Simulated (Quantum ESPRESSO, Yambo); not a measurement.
AgBr (Fm-3m), treated twice.

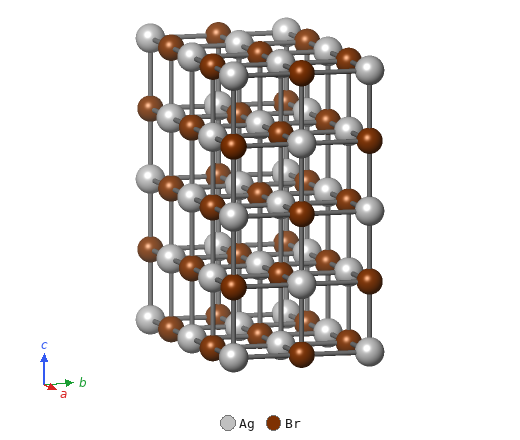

The structure (silver light grey, bromine brown). 2×1×2 conventional cells are drawn. Some periodic images of atoms are drawn too.

The database entry behind the starting cell differs from later determinations by our own check (about 0.6 % short of the room-temperature cell), so it need not match the best structure at ambient conditions.

The structure is cubic, space group Fm-3m (No. 225). Conventional cell: a = 5.740 Å, b = 5.740 Å, c = 5.740 Å, α = 90.00°, β = 90.00°, γ = 90.00°. Nearest to Ag lie 6 Br at 2.87 Å. Nearest to Br lie 6 Ag at 2.87 Å. Farther neighbours and most contacts between anions are not listed.

```xyz
2
Lattice="0.0000 2.8702 2.8702 2.8702 0.0000 2.8702 2.8702 2.8702 0.0000" Properties=species:S:1:pos:R:3 pbc="T T T"
Ag    0.0000    0.0000    0.0000
Br    2.8702    2.8702    2.8702
```

The cell and positions come from the Crystallography Open Database and are kept as given unless a step says otherwise.

The first (Yambo, G0W0 on PBE, norm-conserving files, 4×4×4 mesh, 136 bands, screening to 142.9 eV, Godby-Needs plasmon pole) moved the gap on the mesh from 0.67 eV to 1.63 eV.

**Question.** What gap does the second give (Yambo, G0W0 on PBE, norm-conserving files, 4×4×4 mesh, 316 bands, screening to 217.7 eV, Godby-Needs plasmon pole)?

1.73 eV, that is +0.10 eV from the first. More bands and a higher cutoff deepen the correlation part, unequally for the two edges.

In the G0W0 run levels were corrected at 2 k points alone, so a gap called «on the mesh» is the least over those, and an edge elsewhere would be missed.

The 4×4×4 mesh is coarse for this cell, which bears on the long-range parts of exchange and screening.

Wall times in the study that this comes from, which may hold more runs than are used here (PBE, AgBr, 2 atoms, cutoff 74 Ry), all on 4 MPI ranks of Arm Neoverse V1, shared host:

| program | run | k-mesh | bands | wall time |
| --- | --- | --- | --- | --- |
| Quantum ESPRESSO's pw.x | SCF | 6×6×6 | – | 5.3 s |
| Quantum ESPRESSO's pw.x | states at fixed density | 4×4×4 | 316 | 31 s |

Each time is that of one step. Some steps read the files of earlier runs, which need not all be listed here.

[Paths, hosts, dates, memory and timing lines, banners, echoed tables and standing remarks are left out of the program output.]

[Logs are printed without paths, hosts, clocks, repeated set-up lines and the standing remarks that a program may print on its own settings, such as how far it seeks lower states.]

[Runs of the session that timed out or met a known fault of the program may be left out.]

[Hosts, paths, dates, database ids (printed as entryN), source tags and the programs' standing remarks are cut or masked in the printed files.]

[This study's Quantum ESPRESSO runs used version 7.5.]
